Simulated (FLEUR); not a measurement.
# Magnetic state of VS2 from several starts

Wanted: the moments of VS2 and the energy of each order that was tried.

Calculated with FLEUR MaX-R8.1; PBEsol; all-electron FLAPW, Dirac cores, scalar-relativistic bands.

### Step 1. The starting structure

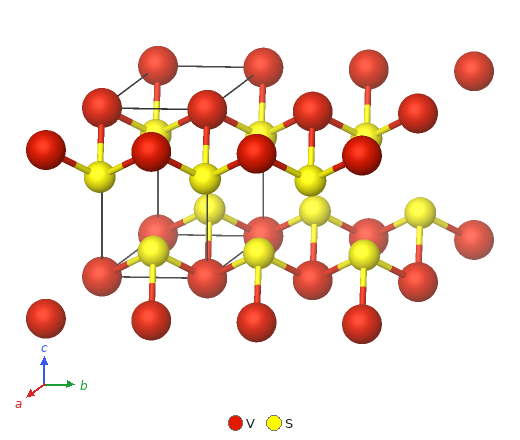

The cell as given, from a free direction (vanadium red, sulfur yellow). 2×3×1 cells are drawn. Bonds to atoms that aren't drawn are left out. Some periodic images of atoms are drawn too.

As a file:

```cif
data_structure
_symmetry_space_group_name_H-M 'P-3m1'
_symmetry_Int_Tables_number 164
_cell_length_a 3.2697
_cell_length_b 3.2697
_cell_length_c 5.9331
_cell_angle_alpha 90.000
_cell_angle_beta 90.000
_cell_angle_gamma 120.000
_cell_volume 54.93
loop_
_atom_site_label
_atom_site_type_symbol
_atom_site_symmetry_multiplicity
_atom_site_Wyckoff_symbol
_atom_site_fract_x
_atom_site_fract_y
_atom_site_fract_z
_atom_site_occupancy
V1 V 1 a 0.00000 0.00000 0.00000 1
S1 S 2 d 0.66667 0.33333 0.76062 1
```

The cell comes from a database of computed structures and need not be the stable phase.

### Step 2. Start 1: ferro +

The parallel start is the test of whether parallel moments hold.

inpgen writes inp.xml from crystal.txt; cutoffs, mixing, functional, smearing and local orbitals are then set in the file. The k list default-1 (kpts.xml, not shown) is a Γ-centred 8×8×4 mesh; where the ranks do not divide the number of points, some are split in two of half the weight.

inp.xml

```
<?xml version="1.0" encoding="UTF-8" standalone="no"?>
<fleurInput fleurInputVersion="0.39">
   <comment>
      VS2
   </comment>
   <calculationSetup>
      <cutoffs Kmax="4.36" Gmax="13.1" GmaxXC="13.1" numbands="0"/>
      <scfLoop itmax="90" minDistance="0.00002" maxIterBroyd="15" imix="Anderson" alpha="0.05" precondParam="0.0" spinf="2.0" sdNocoIR="T"/>
      <coreElectrons ctail="T" frcor="F" kcrel="0" coretail_lmax="0"/>
      <xcFunctional name="PBEs" relativisticCorrections="F"/>
      <magnetism jspins="2"/>
      <soc l_soc="F" theta="0.0" phi="0.0" spav="F"/>
      <expertModes spex="0" secvar="F"/>
      <geometryOptimization l_f="F" forcealpha="1.0" forcemix="BFGS" epsdisp="0.00001" epsforce="0.00001"/>
      <ldaU l_linMix="F" mixParam="0.05" spinf="1.0"/>
   </calculationSetup>
   <cell>
      <bzIntegration valenceElectrons="25.0" mode="hist" fermiSmearingEnergy="0.00183747">
         <kPointListSelection listName="default-1"/>
         <xi:include xmlns:xi="http://www.w3.org/2001/XInclude" href="kpts.xml"> </xi:include>
      </bzIntegration>
      <xi:include xmlns:xi="http://www.w3.org/2001/XInclude" href="sym.xml"> </xi:include>
      <bulkLattice scale="1.0">
         <bravaisMatrix>
            <row-1>    6.1787717991218489     0.0000000000377945     0.0000000000000000</row-1>
            <row-2>   -3.0893858995892707     5.3509733421994046     0.0000000000000000</row-2>
            <row-3>    0.0000000000000000     0.0000000000000000    11.2118807228957618</row-3>
         </bravaisMatrix>
      </bulkLattice>
   </cell>
   <atomSpecies>
      <species name="Vanadium (2.001" element="V" atomicNumber="23">
         <mtSphere radius="2.63" gridPoints="869" logIncrement="0.014"/>
         <atomicCutoffs lmax="10" lnonsphr="8"/>
         <electronConfig flipSpins="F">
            <coreConfig>(1s1/2) (2s1/2) (2p1/2) (2p3/2)</coreConfig>
            <valenceConfig>(3s1/2) (3p1/2) (3p3/2) (4s1/2) (3d3/2) (3d5/2)</valenceConfig>
            <stateOccupation state="(3d3/2)" spinUp="0.7005" spinDown="0.4995"/>
            <stateOccupation state="(3d5/2)" spinUp="1.8" spinDown="0.0"/>
         </electronConfig>
         <energyParameters s="4" p="4" d="3" f="4"/>
         <lo type="SCLO" l="0" n="3" eDeriv="0"/>
         <lo type="SCLO" l="1" n="3" eDeriv="0"/>
      </species>
      <species name="Sulfur (S)" element="S" atomicNumber="16">
         <mtSphere radius="1.72" gridPoints="569" logIncrement="0.02"/>
         <atomicCutoffs lmax="6" lnonsphr="4"/>
         <electronConfig flipSpins="F">
            <coreConfig>(1s1/2) (2s1/2) (2p1/2) (2p3/2)</coreConfig>
            <valenceConfig>(3s1/2) (3p1/2) (3p3/2)</valenceConfig>
            <stateOccupation state="(3p1/2)" spinUp="0.666667" spinDown="0.666667"/>
            <stateOccupation state="(3p3/2)" spinUp="1.333333" spinDown="1.333333"/>
         </electronConfig>
         <energyParameters s="3" p="3" d="3" f="4"/>
      </species>
   </atomSpecies>
   <atomGroups>
      <atomGroup species="Vanadium (2.001">
         <relPos label="                   1">.0000000000 .0000000000 .0000000000</relPos>
         <force calculate="T" relaxXYZ="TTT"/>
      </atomGroup>
      <atomGroup species="Sulfur (S)">
         <relPos label="                   2">-1.000/3.000 1.000/3.000 -.2393766700</relPos>
         <relPos label="                   3">1.000/3.000 -1.000/3.000 .2393766700</relPos>
         <force calculate="T" relaxXYZ="TTT"/>
      </atomGroup>
   </atomGroups>
   <output dos="F" band="F" slice="F">
      <bandDOS minEnergy="-.5*Htr" maxEnergy="0.5*Htr" sigma="0.015" storeEVData="T"/>
      <plotting iplot="0" polar="F">
         <plot TwoD="T" vec1="  1.0  0.0  0.0" vec2="  0.0  1.0  0.0" vec3="  0.0  0.0  1.0" zero="  0.0  0.0  0.0" file="plot"/>
      </plotting>
      <moessbauerParams electricFieldGradient="F" isomerShift="F" coreHyperfine="F" valenceHyperfine="F"/>
   </output>
</fleurInput>
```

crystal.txt

```
VS2
&input film=F cartesian=F /
3.26966522751  0.00000000002  0.00000000000
-1.63483261377  2.83161314888  0.00000000000
0.00000000000  0.00000000000  5.93307177000
1.8897261246
1.0 1.0 1.0

3
23 0.00000000000  0.00000000000  0.00000000000 : 2.001
16 0.66666666667  0.33333333333  0.76062333000
16 0.33333333333  0.66666666667  0.23937667000

&kpt div1=8 div2=8 div3=4 gamma=T /
```

The run is started by

```
$ OMP_NUM_THREADS=1 inpgen -f crystal.txt > inpgen.log  # inp.xml is then edited as shown
$ OMP_NUM_THREADS=1 mpirun -n 4 fleur_MPI > fleur.log
```

What it wrote:

```text
Welcome to FLEUR        (www.flapw.de)
      MaX-Release 8.1          (www.max-centre.eu)

 ========== k-point set info ==========
 Selected k-point list: default-1
 k-point list type: mesh
 0 x 0 x 0
 Number of k points: 36

 ------------Calculation Setup---------------------------
 Number of MPI-tasks      :            4
 Number of PE/node        :            4
 Number of OMP-threads    :            1
 k-points in parallel     :            4
 pe's per k-point         :            1
 No of k-point loops      :            9
 Eigenvalue solver        :       lapack
 Number of basis functions:          556
 Approximate size of matrices (H+S) per k-point:         0.005 GB
 --------------------------------------------------------
 Iteration:     1   Distance:      12.06397659 me/bohr^3
 Iteration:     2   Distance:      10.09087474 me/bohr^3
 Iteration:     3   Distance:       6.19182437 me/bohr^3
 Iteration:     4   Distance:       8.48314836 me/bohr^3
 Iteration:     5   Distance:       4.54096834 me/bohr^3
 Iteration:     6   Distance:       5.48771873 me/bohr^3
 Iteration:     7   Distance:       3.19739612 me/bohr^3
 Iteration:     8   Distance:       1.44753578 me/bohr^3
 Iteration:     9   Distance:       1.09130674 me/bohr^3
 Iteration:    10   Distance:       1.06135874 me/bohr^3
 Iteration:    11   Distance:       0.32120791 me/bohr^3
 Iteration:    12   Distance:       0.39128865 me/bohr^3
 Iteration:    13   Distance:       0.17001527 me/bohr^3
 Iteration:    14   Distance:       0.10171325 me/bohr^3
 Iteration:    15   Distance:       0.08179914 me/bohr^3
 Iteration:    16   Distance:       0.04604782 me/bohr^3
 Iteration:    17   Distance:       0.03048369 me/bohr^3
 Iteration:    18   Distance:       0.02238944 me/bohr^3
 Iteration:    19   Distance:       0.01755498 me/bohr^3
 Iteration:    20   Distance:       0.01267101 me/bohr^3
 Iteration:    21   Distance:       0.00752508 me/bohr^3
 Iteration:    22   Distance:       0.00350372 me/bohr^3
 Iteration:    23   Distance:       0.00178232 me/bohr^3
 Iteration:    24   Distance:       0.00032635 me/bohr^3
 Iteration:    25   Distance:       0.00032649 me/bohr^3
 Iteration:    26   Distance:       0.00012478 me/bohr^3
 Iteration:    27   Distance:       0.00003103 me/bohr^3
 Iteration:    28   Distance:       0.00002867 me/bohr^3
 Iteration:    29   Distance:       0.00000790 me/bohr^3

 ********************************************************************
 Run finished successfully
 Stop message:
   all done
 ********************************************************************

--- out.xml (last complete iteration) ---
<iteration numberForCurrentRun="   29" overallNumber="   29">
         <energyParameters units="Htr">
            <atomicEP atomType="1" spin="1" branch="4s" branchLowest="-2.14" branchHighest="1.41" value="0.0787996747"/>
            <atomicEP atomType="1" spin="1" branch="4p" branchLowest="-1.17" branchHighest="1.87" value="0.1951208401"/>
            <atomicEP atomType="1" spin="1" branch="3d" branchLowest="-9.99" branchHighest="0.34" value="0.1914839410"/>
            <atomicEP atomType="1" spin="1" branch="4f" branchLowest="-9.99" branchHighest="2.60" value="0.4883793312"/>
            <loAtomicEP atomType="1" spin="1" branch="3s" branchLowest="-21.70" branchHighest="-2.14" value="-2.1483749625"/>
            <loAtomicEP atomType="1" spin="1" branch="3p" branchLowest="-18.05" branchHighest="-1.17" value="-1.1907059785"/>
            <atomicEP atomType="2" spin="1" branch="3s" branchLowest="-7.30" branchHighest="1.46" value="-0.4132541038"/>
            <atomicEP atomType="2" spin="1" branch="3p" branchLowest="-5.28" branchHighest="2.05" value="-0.1849043779"/>
            <atomicEP atomType="2" spin="1" branch="3d" branchLowest="-9.99" branchHighest="2.51" value="0.0209279792"/>
            <atomicEP atomType="2" spin="1" branch="4f" branchLowest="-9.99" branchHighest="5.98" value="0.1853969270"/>
            <atomicEP atomType="1" spin="2" branch="4s" branchLowest="-2.12" branchHighest="1.43" value="0.0860010613"/>
            <atomicEP atomType="1" spin="2" branch="4p" branchLowest="-1.15" branchHighest="1.89" value="0.2010999214"/>
            <atomicEP atomType="1" spin="2" branch="3d" branchLowest="-9.99" branchHighest="0.36" value="0.2078466073"/>
            <atomicEP atomType="1" spin="2" branch="4f" branchLowest="-9.99" branchHighest="2.62" value="0.4932884365"/>
            <loAtomicEP atomType="1" spin="2" branch="3s" branchLowest="-21.69" branchHighest="-2.12" value="-2.1262093736"/>
            <loAtomicEP atomType="1" spin="2" branch="3p" branchLowest="-18.05" branchHighest="-1.15" value="-1.1687594780"/>
            <atomicEP atomType="2" spin="2" branch="3s" branchLowest="-7.30" branchHighest="1.46" value="-0.4148746197"/>
            <atomicEP atomType="2" spin="2" branch="3p" branchLowest="-5.28" branchHighest="2.05" value="-0.1865076736"/>
            <atomicEP atomType="2" spin="2" branch="3d" branchLowest="-9.99" branchHighest="2.51" value="0.0193366782"/>
            <atomicEP atomType="2" spin="2" branch="4f" branchLowest="-9.99" branchHighest="5.98" value="0.1838071840"/>
         </energyParameters>
         <bandgap value="0.0052646828" units="eV"/>
         <sumValenceSingleParticleEnergies value="-10.6576653727" units="Htr"/>
         <FermiEnergy value="0.2376706070" units="Htr"/>
         <valenceDensity>
            <mtCharges spin="1">
               <mtCharge atomType="1" total="6.5611419" s="1.2073092" p="3.3022148" d="1.9780978" f="0.0557009"/>
               <mtCharge atomType="2" total="1.4344913" s="0.5519777" p="0.8648535" d="0.0167096" f="0.0008407"/>
            </mtCharges>
            <mtCharges spin="2">
               <mtCharge atomType="1" total="5.9329175" s="1.1969796" p="3.2967093" d="1.3643495" f="0.0564308"/>
               <mtCharge atomType="2" total="1.4525987" s="0.5514910" p="0.8865111" d="0.0139150" f="0.0005968"/>
            </mtCharges>
            <spinDependentCharge spin="1" total="12.8073398" interstitial="3.3772152" mtSpheres="9.4301246"/>
            <spinDependentCharge spin="2" total="12.1926602" interstitial="3.3545454" mtSpheres="8.8381149"/>
            <totalCharge value="25.0000000000"/>
         </valenceDensity>
         <coreStates atomType="     1" atomicNumber=" 23" spin="1" kinEnergy="    437.2259614849" eigValSum="   -272.3132729004" lostElectrons=" 0.000000">
            <state n="1" l="0" j="0.5" energy="-196.4515455926" weight="1.0000000000"/>
            <state n="2" l="0" j="0.5" energy="-21.6978662210" weight="1.0000000000"/>
            <state n="2" l="1" j="0.5" energy="-18.2281674295" weight="1.0000000000"/>
            <state n="2" l="1" j="1.5" energy="-17.9678468287" weight="2.0000000000"/>
         </coreStates>
         <coreStates atomType="     1" atomicNumber=" 23" spin="2" kinEnergy="    437.3161753383" eigValSum="   -272.2868830876" lostElectrons=" 0.000000">
            <state n="1" l="0" j="0.5" energy="-196.4516047065" weight="1.0000000000"/>
            <state n="2" l="0" j="0.5" energy="-21.6898769264" weight="1.0000000000"/>
            <state n="2" l="1" j="0.5" energy="-18.2221116385" weight="1.0000000000"/>
            <state n="2" l="1" j="1.5" energy="-17.9616449081" weight="2.0000000000"/>
         </coreStates>
         <coreStates atomType="     2" atomicNumber=" 16" spin="1" kinEnergy="    193.4323868176" eigValSum="   -110.9591397717" lostElectrons=" 0.000841">
            <state n="1" l="0" j="0.5" energy="-87.7946168407" weight="1.0000000000"/>
            <state n="2" l="0" j="0.5" energy="-7.3052515529" weight="1.0000000000"/>
            <state n="2" l="1" j="0.5" energy="-5.3172790108" weight="1.0000000000"/>
            <state n="2" l="1" j="1.5" energy="-5.2709961837" weight="2.0000000000"/>
         </coreStates>
         <coreStates atomType="     2" atomicNumber=" 16" spin="2" kinEnergy="    193.4326461624" eigValSum="   -110.9605802694" lostElectrons=" 0.000841">
            <state n="1" l="0" j="0.5" energy="-87.7948635553" weight="1.0000000000"/>
            <state n="2" l="0" j="0.5" energy="-7.3054773009" weight="1.0000000000"/>
            <state n="2" l="1" j="0.5" energy="-5.3176023232" weight="1.0000000000"/>
            <state n="2" l="1" j="1.5" energy="-5.2713185450" weight="2.0000000000"/>
         </coreStates>
         <allElectronCharges>
            <spinDependentCharge spin="1" total="27.8073398" interstitial="3.3788509" mtSpheres="24.4284889"/>
            <spinDependentCharge spin="2" total="27.1926602" interstitial="3.3561825" mtSpheres="23.8364777"/>
            <totalCharge value="54.9999999863"/>
         </allElectronCharges>
         <magneticMomentsInMTSpheres units="muBohr">
            <globalMagMoment atomType="1" vec="0.00000   0.00000   0.62822"/>
            <localMagMoment atomType="1" vec="0.00000   0.00000   0.62822"/>
            <globalMagMoment atomType="2" vec="0.00000   0.00000  -0.01811"/>
            <localMagMoment atomType="2" vec="0.00000   0.00000  -0.01811"/>
         </magneticMomentsInMTSpheres>
         <moessbauerParams unitsHFF="kG" unitsIS="e/bohr^3" unitsEFG="Htr/bohr^2">
         </moessbauerParams>
         <totalEnergy value="    -1745.5584639199" units="Htr">
            <sumOfEigenvalues value="     -999.0972614429">
               <coreElectrons value="-988.4395960702"/>
               <valenceElectrons value="-10.6576653727"/>
            </sumOfEigenvalues>
            <densityCoulombPotentialIntegral value="-2634.2701932218"/>
            <densityEffectivePotentialIntegral value="-2757.5964543815"/>
            <chargeDenXCDenIntegral value="-94.3597570162"/>
            <FockExchangeEnergyValence value="0.0000000000"/>
            <FockExchangeEnergyCore value="0.0000000000"/>
            <atomTypeDependentContributions atomType="1">
               <electronNucleiInteractionDifferentMTs value="1129.7588684941"/>
               <MadelungTerm value="-4.6258303397"/>
            </atomTypeDependentContributions>
            <atomTypeDependentContributions atomType="2">
               <electronNucleiInteractionDifferentMTs value="930.4763982013"/>
               <MadelungTerm value="-27.7017061964"/>
            </atomTypeDependentContributions>
            <tkbTimesEntropy value="0.0004453456"/>
            <freeEnergy value="-1745.5589092655"/>
            <extrapolationTo0K value="-1745.5586865927"/>
         </totalEnergy>
         <densityConvergence units="me/bohr^3">
            <chargeDensity spin="1" distance="0.0000061650"/>
            <chargeDensity spin="2" distance="0.0000025578"/>
            <overallChargeDensity distance="0.0000051610"/>
            <spinDensity distance="0.0000079033"/>
         </densityConvergence>
      </iteration>
```

It took 58 s on 4 MPI ranks of Arm Neoverse V1, shared host; peak memory 0.27 GiB; 3.9 min of CPU time.

Spin moment in the muffin-tin sphere by atom:

| atom | spin moment in the muffin-tin sphere (μB) |
| --- | --- |
| V1 | 0.628 |
| S2 | -0.018 |
| S3 | -0.018 |

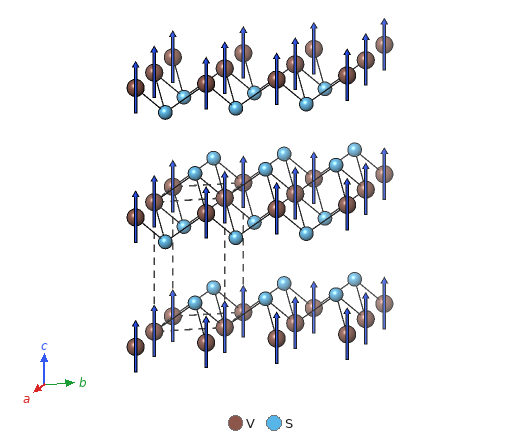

Spin moment in the muffin-tin sphere as arrows, the longest 0.628 μB. Up and down stand for the sign. Arrows give size and sign along the axis of quantisation, drawn up and down the page. Bonds to atoms that aren't drawn are left out. 2×3×2 cells are drawn. Some periodic images of atoms are drawn too.

Numbers from this step:

- free energy: -47499.0777 eV
- program's band gap on this mesh (in a metal only a level spacing): 0.005265 eV
- magnetization: 0.6147 μB
- final state: ferromagnetic

After 29 cycles the largest moment stands at 0.628 μB.

(Continued in part 2 of 4.)

[Logs and program files are shortened in this print: banners, set-up blocks, solver, clock and traceback lines can be left out without a mark of their own.]

[Logs are printed without paths, hosts, clocks, repeated set-up lines and the standing remarks that a program may print on its own settings, such as how far it seeks lower states.]

[Hosts, paths, dates, database ids (printed as entryN), source tags and the programs' standing remarks are cut or masked in the printed files.]

[Where a cell is said to come from a database of computed structures, the database is the Materials Project.]
